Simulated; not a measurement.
The system is GdIn3, space group Pm-3m.

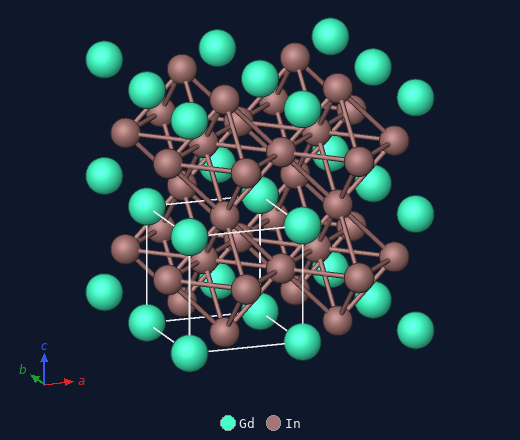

The structure (gadolinium teal, indium brown). 2×2×2 cells are drawn. Some periodic images of atoms are drawn too.

It takes space group Pm-3m (No. 221, cubic). Conventional cell: a = 4.639 Å, b = 4.639 Å, c = 4.639 Å, α = 90.00°, β = 90.00°, γ = 90.00°. Nearest to Gd lie 12 In at 3.28 Å. In has 4 Gd at 3.28 Å and 8 In at 3.28 Å nearest. Farther neighbours are not listed.

```
Gd In
1.0
     4.63934    0.00000    0.00000
     0.00000    4.63934    0.00000
     0.00000    0.00000    4.63934
Gd In
1 3
Direct
  0.00000 0.00000 0.00000
  0.50000 0.00000 0.50000
  0.00000 0.50000 0.50000
  0.50000 0.50000 0.00000
```

Level of theory: PBEsol with U = 6 eV on Gd f; plane-wave spin-polarised DFT, collinear, default PAW files, self-consistent single point. Run with cutoff 420 eV, 10×10×10 k-mesh, Fermi-Dirac occupations, smearing width 0.15 eV, initial order ferro +, supercell matrix ([1, 0, 0], [0, 1, 0], [0, 0, 1]), start orbitals atoms, starting moments 7 0 0 0 μB. The run is spin-polarised. Functional: PBEsol with U = 6 eV on Gd f. The cell is a computed entry of a database, at its computed volume; whether it is the phase that this substance takes at low temperature was not checked, so the results belong to this structure alone. The 4f shell is half filled, so it carries no orbital moment to first order.

**Question.** Predict the site moment.

By Hund's rule a half-filled 4f shell holds seven parallel spins, so Gd carries about 7 μB. The site moments add up to 7.09 μB, near the cell's 7.16 μB; the rest lies between the atoms. Symmetry leaves 2 kinds of site among the 4 atoms, and equivalent atoms carry values of equal size. Of the site moment by atom, the largest in size is 7.13 μB, on Gd1.

Site moment by atom:

```
atom  site moment (μB)
 Gd1              7.13
 In2             -0.01
 In3             -0.01
 In4             -0.01
```

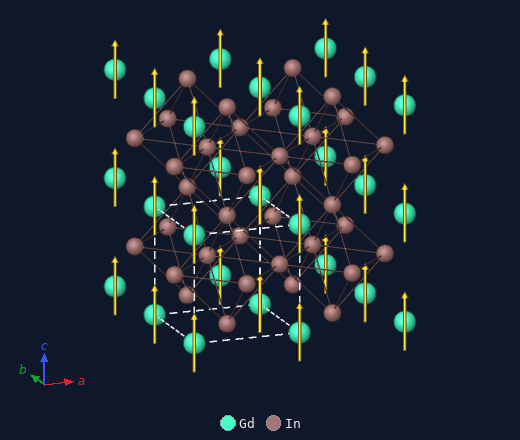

Site moment as arrows, the longest 7.13 μB. Up and down stand for the sign. Arrows give size and sign along the axis of quantisation, drawn up and down the page. 2×2×2 cells are drawn.

Run time: 8.4 s on 4 threads of Arm Neoverse V2, shared host (SCF, PBEsol+U, spin-polarised, GdIn3, 4 atoms, k-mesh 10×10×10, cutoff 420 eV).

[Logs and program files are shortened in this print: banners, set-up blocks, solver, clock and traceback lines can be left out without a mark of their own.]

[Logs are printed without paths, hosts, clocks, repeated set-up lines and the standing remarks that a program may print on its own settings, such as how far it seeks lower states.]

[Hosts, paths, dates, database ids (printed as entryN), source tags and the programs' standing remarks are cut or masked in the printed files.]

[Where a cell is said to come from a database of computed structures, the database is the Materials Project.]
